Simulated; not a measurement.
**CrW₇S₁₆ (charge +1): single-point calculation (part 1 of 2)**

System: CrW₇S₁₆ (defect cell, 24 atoms in the cell, total charge +1).
Method: DFT, PBE, dispersion d3bj, plane waves, PAW, Ueff = 40 eV on Cr d, spin-polarised.

The structure derives from a Materials Project entry. Some settings of this run were made unusual or wrong on purpose.

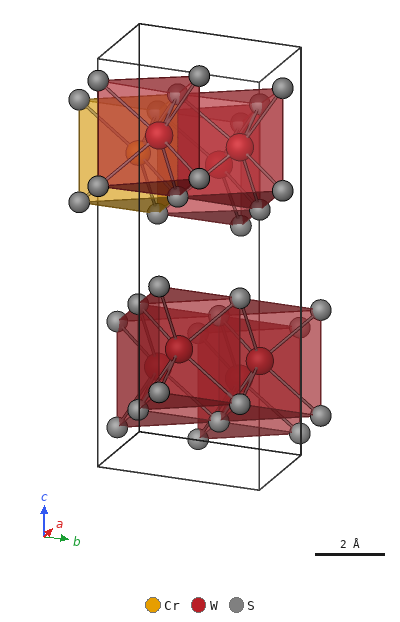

**Figure 1.** The structure (polyhedral view of the cell of the calculation, seen at an oblique angle; polyhedra are completed across the faces of the cell). An atom can appear more than once, as a periodic image.

The input
```yaml
crystal:
  lattice:
    - [-6.3082356461, 0.0, 0.0]
    - [3.154117823, -5.4630923225, 0.0]
    - [0.0, 0.0, 12.1452389668]
  atoms:
    - { symbol: Cr, position: [0.3335142019, 0.1649849151, 0.7498604581], spin: 3.0 }
    - { symbol: W, position: [0.3331403378, 0.6647988672, 0.7498760439] }
    - { symbol: W, position: [0.8336602237, 0.1653116756, 0.7498734518] }
    - { symbol: W, position: [0.8336682986, 0.6647743006, 0.7498505868] }
    - { symbol: W, position: [0.1668843978, 0.3314417776, 0.2497696765] }
    - { symbol: W, position: [0.166876803, 0.8315313391, 0.2497714927] }
    - { symbol: W, position: [0.666774503, 0.3314456336, 0.2497754552] }
    - { symbol: W, position: [0.6668415346, 0.8314659702, 0.2497705118] }
    - { symbol: S, position: [0.3335086363, 0.164793529, 0.1201445471] }
    - { symbol: S, position: [0.3333754178, 0.6647209583, 0.1200367131] }
    - { symbol: S, position: [0.8335836888, 0.1649402592, 0.1200466211] }
    - { symbol: S, position: [0.8335823484, 0.664727446, 0.1200426282] }
    - { symbol: S, position: [0.1720831945, 0.3263654276, 0.6241646489] }
    - { symbol: S, position: [0.1720985477, 0.8421461355, 0.6241232988] }
    - { symbol: S, position: [0.6562950856, 0.3263322746, 0.624122917] }
    - { symbol: S, position: [0.6668090013, 0.8316252931, 0.6203797158] }
    - { symbol: S, position: [0.3334905193, 0.1647993111, 0.3794088313] }
    - { symbol: S, position: [0.333371472, 0.6647286699, 0.3794996967] }
    - { symbol: S, position: [0.8335809259, 0.1649340387, 0.3794939374] }
    - { symbol: S, position: [0.8335810193, 0.6647423686, 0.3794993737] }
    - { symbol: S, position: [0.1720714386, 0.3263847408, 0.8756071966] }
    - { symbol: S, position: [0.1720869155, 0.8421826845, 0.8755859346] }
    - { symbol: S, position: [0.65630978, 0.3263691219, 0.8755954997] }
    - { symbol: S, position: [0.666857396, 0.8316232827, 0.8793341789] }
  host:
    lattice:
      - [3.154117823, 0.0, 0.0]
      - [-1.5770589115, 2.7315461613, 0.0]
      - [0.0, 0.0, 12.1452389668]
    atoms:
      - { symbol: W, position: [0.3333333333, 0.6666666667, 0.7498541533] }
      - { symbol: W, position: [0.6666666667, 0.3333333333, 0.2501458467] }
      - { symbol: S, position: [0.3333333333, 0.6666666667, 0.1204864599] }
      - { symbol: S, position: [0.6666666667, 0.3333333333, 0.6201982712] }
      - { symbol: S, position: [0.3333333333, 0.6666666667, 0.3798017288] }
      - { symbol: S, position: [0.6666666667, 0.3333333333, 0.8795135401] }
total_charge: 1
basis:
  ecutwfc: 420
  xc_grid: 2
kpoints:
  mp_grid: { grid: [3, 3, 2], shift: [0.0, 0.0, 0.5] }
hamiltonian:
  xc: pbe
  dispersion: d3bj
  hubbard: { sites: [{ species: Cr, l: d, u_eff: 40.0 }] }
scf:
  occupations: { method: gaussian, width: 0.01 }
  max_iter: 50
output:
  forces: true
  eigenvalues: true
magnetization:
  spin_polarized: true
```

Launched with:
```bash
dft run input.yaml --threads 4 --pin off --max-ram 10240MiB --backend cpu --events-out ev --progress --plain --runs-dir out
```

What the program printed
```
Cr: projections on atomic orbitals take those of the free atom [Ne] 3s2 3p6 3d5 4s1, of charge +0.00 (hamiltonian.pseudopotentials.projection_atoms); the dataset's partial waves leave at most 7.0e-7 of an orbital's norm unspanned inside its sphere
W: projections on atomic orbitals take those of the free atom [Kr 4d10 4f14] 5s2 5p6 5d4 6s2, of charge +0.00 (hamiltonian.pseudopotentials.projection_atoms); the dataset's partial waves leave at most 6.5e-5 of an orbital's norm unspanned inside its sphere
S: projections on atomic orbitals take those of the free atom [Ne] 3s2 3p4, of charge +0.00 (hamiltonian.pseudopotentials.projection_atoms); the dataset's partial waves leave at most 1.6e-7 of an orbital's norm unspanned inside its sphere
Engine: dft, x86_64-unknown-linux-gnu
Pseudopotentials: kind: paw
Pseudopotential: Cr, paw, valence charge 14, recommended cutoff 420 eV (normal), Cr.paw
Pseudopotential: W, paw, valence charge 14, recommended cutoff 420 eV (normal), W.paw
Pseudopotential: S, paw, valence charge 6, recommended cutoff 420 eV (normal), S.paw
Functional definition: PBE
  parameter kappa = 0.804
  parameter beta = 0.06672455060314922
  exchange = pbe_x(kappa = kappa, mu = beta*pi^2/3)
  correlation = pbe_c(beta = beta)
Crystal: 24 atoms, lattice volume = 418.555 Å³
Basis set: ecut = 420 eV, 8237 PW (Γ), exchange–correlation on 90×90×180 points (8 copies of the dense FFT grid, shifted against one another)
Bands: 129, of which v1, the nominal top of the filled ones, is band 104 counted from 1 (103 counted from 0)
Symmetry: 1 space group operations
Space group: P1 (ITA 1), of the structure as read, at distance tolerance 7.5e-5 Å
Magnetic group: BNS 1.1 (UNI 1), of the structure as read, at distance tolerance 7.5e-5 Å
k-points: 9 of 18 (time reversal used)
Non-local potential: Cr, projectors of the file, l = 0: 3, l = 1: 2, l = 2: 3, l = 3: 1
Non-local potential: W, projectors of the file, l = 0: 3, l = 1: 2, l = 2: 2, l = 3: 1
Non-local potential: S, projectors of the file, l = 0: 2, l = 1: 2, l = 2: 2
PAW form: soft (Blöchl's): semilocal exchange-correlation on the pseudo side does not see the compensation charge
PAW one-centre angular grid: Cr, 590 points (default); XC on 64 Gauss nodes
PAW one-centre angular grid: W, 590 points (default); XC on 64 Gauss nodes
PAW one-centre angular grid: S, 110 points (default); XC on 64 Gauss nodes
Starting moments: Σ|m| = 3 μB on 1 of 24 sites
Initial wavefunctions: pseudopotential atomic-orbital guess
Functional: x = pbe(κ = 0.804, μ = 0.2195149727645171), c = pbe(β = 0.06672455060314922)
SCF iter   1: F=—  HF=-90536.414015 eV  |F-HF|=—  |Δ(HF+E_count)|=         —  Δρ=5.93e-2 (↑5.93e-2 ↓3.46e-2)  dr2=1.91e2  dr2_m=3.10e0  M=4.985 μB ∫|m|=5.042 μB  β_m=1.00  ethr=3.10e-3  ⟨swp⟩=6.1  Hψ=9618  notcnv=0  defer=13
preconditioner: auto → Resta (q_TF=auto, 2.426 Å⁻¹)  ε∞=6.6  [insulator: Δε(μ)=0.066 eV  Ē_g=9.133 eV  σ=0.010 eV  W_gap=0.64  n_scr=110 (ndim 8)  ℏωp=21.7 eV  f_vac=0.000  D(μ)=40.34/eV (n_scr^D=502)  ε∞_Penn≈6.6]
spin=Collinear: Resta preconditioning applied to the charge; magnetization (m = ρ↑ − ρ↓) channel mixes plain (no charge-response kernel on spin).
SCF iter   2: F=—  HF=-90530.524936 eV  |F-HF|=—  |Δ(HF+E_count)|=    5.89e0  Δρ=2.30e-2 (↑2.30e-2 ↓2.22e-2)  dr2=2.21e1  dr2_m=9.50e-2  M=3.667 μB ∫|m|=5.818 μB  β_m=1.00  ethr=3.10e-3  ⟨swp⟩=3.4  Hψ=4729  notcnv=0  defer=348
SCF iter   3: F=—  HF=-90530.189363 eV  |F-HF|=—  |Δ(HF+E_count)|=   3.36e-1  Δρ=1.49e-2 (↑1.49e-2 ↓1.29e-2)  dr2=7.08e0  dr2_m=2.97e-2  M=3.000 μB ∫|m|=6.435 μB  β_m=1.00  ethr=3.10e-3  ⟨swp⟩=3.3  Hψ=4034  notcnv=0  defer=354
SCF iter   4: F=—  HF=-90529.882443 eV  |F-HF|=—  |Δ(HF+E_count)|=   3.07e-1  Δρ=7.56e-3 (↑7.56e-3 ↓7.33e-3)  dr2=2.52e0  dr2_m=3.18e-2  M=2.111 μB ∫|m|=7.177 μB  β_m=1.00  ethr=3.10e-3  ⟨swp⟩=3.3  Hψ=4683  notcnv=0  defer=364
SCF iter   5: F=—  HF=-90530.063210 eV  |F-HF|=—  |Δ(HF+E_count)|=   1.81e-1  Δρ=5.42e-3 (↑5.42e-3 ↓2.88e-3)  dr2=4.12e-1  dr2_m=1.88e-2  M=1.667 μB ∫|m|=7.560 μB  β_m=0.30  ethr=1.22e-3  ⟨swp⟩=3.3  Hψ=3523  notcnv=0  defer=369
Mixer restart at iter 5: flushing history
spin-set hold released at iteration 5 (site moments contracting): the magnetisation degrees of freedom join the quasi-Newton model from the next iteration; the mixer history was flushed
SCF iter   6: F=—  HF=-90530.255546 eV  |F-HF|=—  |Δ(HF+E_count)|=   1.92e-1  Δρ=2.68e-3 (↑2.68e-3 ↓2.18e-3)  dr2=8.34e-2  dr2_m=4.40e-3  M=1.687 μB ∫|m|=7.617 μB  β_m=0.53  ethr=1.99e-4  ⟨swp⟩=2.4  Hψ=3445  notcnv=0  defer=374
SCF iter   7: F=—  HF=-90530.463919 eV  |F-HF|=—  |Δ(HF+E_count)|=   2.08e-1  Δρ=2.28e-3 (↑2.28e-3 ↓1.21e-3)  dr2=2.34e-1  dr2_m=4.07e-3  M=1.667 μB ∫|m|=7.641 μB  β_m=0.67  ethr=4.03e-5  ⟨swp⟩=3.9  Hψ=3548  notcnv=0  defer=374
SCF iter   8: F=—  HF=-90530.509883 eV  |F-HF|=—  |Δ(HF+E_count)|=   4.60e-2  Δρ=1.16e-3 (↑1.16e-3 ↓6.99e-4)  dr2=9.52e-2  dr2_m=5.22e-4  M=1.724 μB ∫|m|=7.652 μB  β_m=0.59  ethr=4.03e-5  ⟨swp⟩=3.8  Hψ=3590  notcnv=0  defer=374
SCF iter   9: F=—  HF=-90530.504779 eV  |F-HF|=—  |Δ(HF+E_count)|=   5.10e-3  Δρ=7.25e-4 (↑7.25e-4 ↓2.93e-4)  dr2=2.20e-2  dr2_m=4.79e-4  M=1.667 μB ∫|m|=7.708 μB  β_m=0.74  ethr=4.03e-5  ⟨swp⟩=2.4  Hψ=2763  notcnv=0  defer=374
SCF iter  10: F=—  HF=-90530.505039 eV  |F-HF|=—  |Δ(HF+E_count)|=   2.60e-4  Δρ=1.75e-4 (↑1.75e-4 ↓1.35e-4)  dr2=9.23e-4  dr2_m=1.99e-5  M=1.667 μB ∫|m|=7.699 μB  β_m=0.83  ethr=1.06e-5  ⟨swp⟩=3.2  Hψ=2306  notcnv=0  defer=374
SCF iter  11: F=—  HF=-90530.505644 eV  |F-HF|=—  |Δ(HF+E_count)|=   6.05e-4  Δρ=2.29e-4 (↑2.29e-4 ↓6.32e-5)  dr2=2.84e-3  dr2_m=4.35e-5  M=1.667 μB ∫|m|=7.699 μB  β_m=0.83  ethr=4.46e-7  ⟨swp⟩=2.3  Hψ=3368  notcnv=0  defer=374
SCF iter  12: F=—  HF=-90530.505691 eV  |F-HF|=—  |Δ(HF+E_count)|=   4.66e-5  Δρ=1.86e-4 (↑1.86e-4 ↓4.04e-5)  dr2=1.62e-3  dr2_m=3.03e-5  M=1.667 μB ∫|m|=7.706 μB  β_m=0.66  ethr=4.46e-7  ⟨swp⟩=2.1  Hψ=2631  notcnv=0  defer=374
SCF iter  13: F=—  HF=-90530.505674 eV  |F-HF|=—  |Δ(HF+E_count)|=   1.70e-5  Δρ=1.26e-4 (↑1.26e-4 ↓2.04e-5)  dr2=8.11e-4  dr2_m=1.38e-5  M=1.667 μB ∫|m|=7.705 μB  β_m=0.69  ethr=4.46e-7  ⟨swp⟩=1.2  Hψ=1967  notcnv=0  defer=374
SCF iter  14: F=—  HF=-90530.505662 eV  |F-HF|=—  |Δ(HF+E_count)|=   1.19e-5  Δρ=3.43e-5 (↑3.43e-5 ↓1.50e-5)  dr2=3.16e-5  dr2_m=9.02e-7  M=1.667 μB ∫|m|=7.702 μB  β_m=0.55  ethr=3.92e-7  ⟨swp⟩=1.4  Hψ=2027  notcnv=0  defer=374
SCF iter  15: F=—  HF=-90530.505660 eV  |F-HF|=—  |Δ(HF+E_count)|=   2.02e-6  Δρ=2.09e-5 (↑2.09e-5 ↓6.24e-6)  dr2=1.96e-5  dr2_m=4.79e-7  M=1.667 μB ∫|m|=7.703 μB  β_m=0.76  ethr=1.53e-8  ⟨swp⟩=1.6  Hψ=2610  notcnv=0  defer=374
SCF iter  16: F=—  HF=-90530.505660 eV  |F-HF|=—  |Δ(HF+E_count)|=   1.57e-8  Δρ=1.25e-5 (↑1.25e-5 ↓3.14e-6)  dr2=2.67e-6  dr2_m=1.51e-7  M=1.667 μB ∫|m|=7.703 μB  β_m=0.76  ethr=9.45e-9  ⟨swp⟩=1.1  Hψ=1958  notcnv=0  defer=374
SCF iter  17: F=—  HF=-90530.505660 eV  |F-HF|=—  |Δ(HF+E_count)|=   1.68e-7  Δρ=3.93e-6 (↑3.93e-6 ↓2.49e-6)  dr2=6.48e-7  dr2_m=1.13e-8  M=1.667 μB ∫|m|=7.703 μB  β_m=0.66  ethr=1.29e-9  ⟨swp⟩=2.3  Hψ=2989  notcnv=0  defer=374
SCF iter  18: F=—  HF=-90530.505660 eV  |F-HF|=—  |Δ(HF+E_count)|=   6.08e-9  Δρ=3.10e-6 (↑3.10e-6 ↓9.92e-7)  dr2=4.06e-7  dr2_m=1.04e-8  M=1.667 μB ∫|m|=7.703 μB  β_m=0.60  ethr=3.13e-10  ⟨swp⟩=2.2  Hψ=2198  notcnv=0  defer=374
SCF iter  19: F=-90530.505660 eV  HF=-90530.505660 eV  |F-HF|=7.83e-9  |Δ(HF+E_count)|=   1.73e-9  Δρ=1.02e-6 (↑1.02e-6 ↓5.07e-7)  dr2=1.27e-8  dr2_m=1.47e-9  M=1.667 μB ∫|m|=7.703 μB  ethr=4.83e-11  ⟨swp⟩=13.0  Hψ=13955  notcnv=0
SCF 1 converged in 19 iterations: F = -90530.505660 eV  dr2 = 1.27e-8
  greatest PAW one-centre occupation: 1.003 electrons in one spin orbital (limit 2), on the Cr atom at site 0 (counted from 0), in its partial waves of l = 1
```

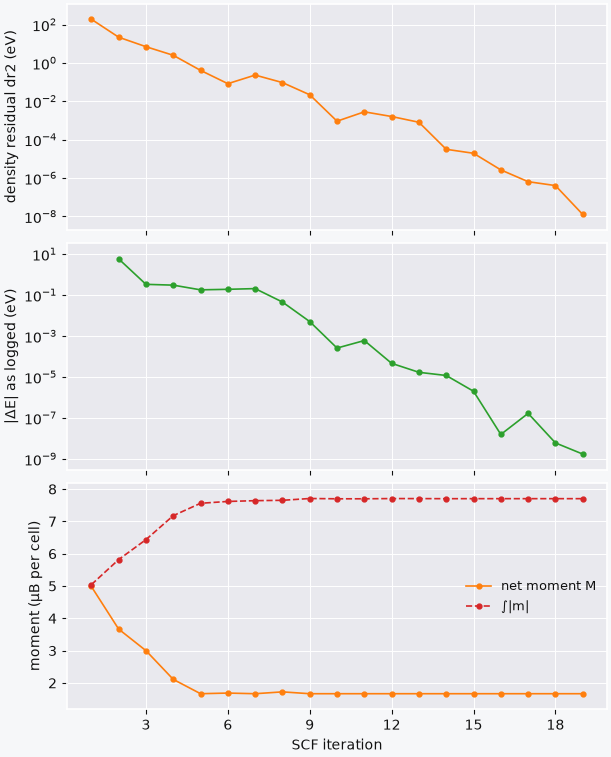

**Figure 2.** Convergence of the self-consistent field: density residual dr2, size of the energy change and magnetic moment against the SCF iteration. The residual falls unevenly and jumps up by a factor of two or more 2 times on the way down. The net moment goes from 5.0 to 1.7 μB per cell.

```
SCF converged after 19 iterations
Magnetization: 1.6667 μB (104.3333 up, 102.6667 down)
Absolute magnetization: 7.6989 μB (∫|ρ↑−ρ↓|, with the PAW one-centre terms)
Spin contamination: 3.2064 ħ² per cell (⟨S²⟩ above its minimum at these occupations)
Per-site moments (μB) at R_I (Å): [(4.02924273218916, 0.9621628031195825), (-0.17441189145703664, 0.9893258467857373), (-0.17469431156522863, 0.9892992901237732), (-0.1753751234120644, 0.9893708338539435), (-0.030262245874678993, 0.9928705970768215), (-0.030281698255770602, 0.9928589952599983), (-0.030270746197407352, 0.9928782489061894), (-0.03955782992988923, 0.9935260973764339), (-0.007378081711167138, 0.9928589952599983), (-0.006767178093884608, 0.9932355178973786), (-0.006767390501448007, 0.9932397236703763), (-0.006766390477736532, 0.9932395750260335), (-0.22781627644812785, 0.9621628031195825), (-0.22760399773406798, 0.9623448378942216), (-0.22753426873279228, 0.9622474661185498), (-0.012665286734500786, 0.9931121710297491), (-0.007355748330763275, 0.992875821499975), (-0.006740217350187274, 0.9932390182692216), (-0.006741853121367638, 0.99324837898707), (-0.006742549731083465, 0.9932357905011668), (-0.2279286878418765, 0.9623827437617544), (-0.22746685609765527, 0.9622442612116041), (-0.22745584341260228, 0.9622642951875642), (-0.012670478280603055, 0.9930416182149704)]
Free energy (F): -90530.505660 eV
Harris-Foulkes:  -90530.505660 eV  (|F-HF|=7.83e-9)
Internal energy: -90530.502980 eV  (E = F + TS)
E sigma→0 (E₀):  -90530.504320 eV
Entropy (-TS):   -0.002680 eV (-0.112 meV/atom)
Fermi energy:    11.043400 eV
```

Time and hardware: the run behind this (24 atoms in its input) needed 1.9 min of wall time on 4 threads of AMD EPYC 7R43 (Zen 3), with a peak memory of 1.9 GiB. The machine was shared, so the time is rough. The program was a development build.
